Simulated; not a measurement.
# SiH− (singlet): trial inputs and their diagnosis

2 inputs are run for SiH− (singlet) as typed; the log has to tell whether the result can be used and what must change.

Method: the settings change from run to run; program: unnamed code, Gaussian basis.

19 further runs of the same task are left out: 9 that didn't finish, 10 set aside as unsound or not needed. Runs told in other sessions of the task aren't counted.

## Step 1: The geometry

The geometry is a PBE0/def2-TZVPD stationary point (not a proven minimum) of the parent state, kept for this charge and spin.

2 atoms, charge -1, spin multiplicity 1.

Atoms are counted from 1 here; the program's logs count them from 0.

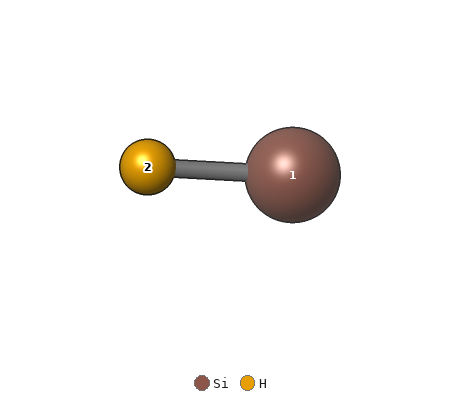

The structure; silicon brown, hydrogen amber; atoms are numbered from 1 in the order of the file.

## Step 2: Attempt 1

in.yaml

```yaml
crystal:
  periodic: [false, false, false]
  atoms:
    - {symbol: Si, position_ang: [0.000000, 0.000000, 0.000000]}
    - {symbol: H, position_ang: [0.000000, 0.000000, 1.559400]}
basis:
  gaussian: {orbitals: STO-3G}
total_charge: -1
correlation: {method: sc_nevpt2, electrons: all, active_space: {window: {electrons: 16, orbitals: 9}}}
output: {forces: true}
```

The run is started by

```console
> dft run in.yaml --threads 1 --pin off --events-out ev --progress --plain --max-ram 2393MiB
```

Log:

```text
Functional definition: HF
  name "HF"
  cite "Fock, Z. Phys. 61, 126 (1930) doi:10.1007/BF01340294"
  parent pbe
  exchange = exact_x
  correlation = 0
102 factors; integrals over basis functions are off by at most 1.3e-5 eV
mean field evaluation 1: about -7775.4994 eV, gradient 3.0e0 eV
mean field evaluation 2: about -7775.5044 eV, gradient 3.0e0 eV
mean field evaluation 4: about -7775.5426 eV, gradient 4.9e-2 eV
mean field evaluation 8: about -7775.5426 eV, gradient 2.0e-6 eV
mean field -7775.54259256 eV, -285.7459198244 hartree, gradient 2.0e-6 eV, S^2 0.000000; 2 other end points of the search recorded, 0 dependent functions left out; unrestricted orbitals would lower it
reference -7775.54259256 eV, -285.7459198244 hartree; 8, 8 occupied and 2, 2 virtual orbitals, 102 factors
state -7776.29644487 eV, -285.7736233858 hartree
state -7776.29644487 eV, -285.7736233858 hartree; corrected -7776.48459439 eV, -285.7805377533 hartree
the calculation of the forces begins
Error: an active orbital is full or empty, and SC-NEVPT2 has no forces then: leave it out of the active space
```

Wall time 0.12 s (1 thread of Arm Neoverse V1, shared host).

**Diagnosis.** The run stopped with an error. It says: «an active orbital is full or empty, and SC-NEVPT2 has no forces then: leave it out of the active space». Cure: drop the forces, or choose an active space whose orbitals are all partly filled.

## Step 3: Attempt 2

in.yaml

```yaml
crystal:
  periodic: [false, false, false]
  atoms:
    - {symbol: Si, position_ang: [0.000000, 0.000000, 0.000000]}
    - {symbol: H, position_ang: [0.000000, 0.000000, 1.559400]}
basis:
  gaussian: {orbitals: def2-mTZVP, fitting: {mean_field: def2-universal-jkfit}}
total_charge: -1
magnetization: {spin_polarized: false}
correlation: {method: mp4, electrons: outside_noble_gas}
```

Same command.

Log:

```text
Error: YAML parse error: error: line 10 column 23: unknown variant `mp4`, expected one of mp2, rpa, ccsd, ccsd_t, bccd, bccd_t, ccsdt, ccsdt_q, ccsdt_q_b, ccsdtq, fci, sc_nevpt2, fic_nevpt4_sd, fic_mrcisd_q, fic_mrcisd_q_relaxed
  --> <input>:10:23
   |
 8 | total_charge: -1
 9 | magnetization: {spin_polarized: false}
10 | correlation: {method: mp4, electrons: outside_noble_gas}
   |                       ^ unknown variant `mp4`, expected one of mp2, rpa, ccsd, ccsd_t, bccd, bccd_t, ccsdt, ccsdt_q, ccsdt_q_b, ccsdtq, fci, sc_nevpt2, fic_nevpt4_sd, fic_mrcisd_q, fic_mrcisd_q_relaxed
```

Run time: 0.03 s. Hardware: 1 thread of Arm Neoverse V1, shared host.

**Diagnosis.** The run was refused. The method's name isn't one that the program knows. Fix: name one from the list in the message.

## Step 4: How the runs ended

```tsv
attempt	level	ended	cause	time
1	NEVPT2(16,9)/STO-3G	stopped by an error	an active orbital is full or empty, and SC-NEVPT2 has no forces then: leave it out of the active space	0.12 s
2	'mp4'/def2-mTZVP	refused	the method's name isn't one that the program knows	0.03 s
```

1 stopped by an error, 1 refused.
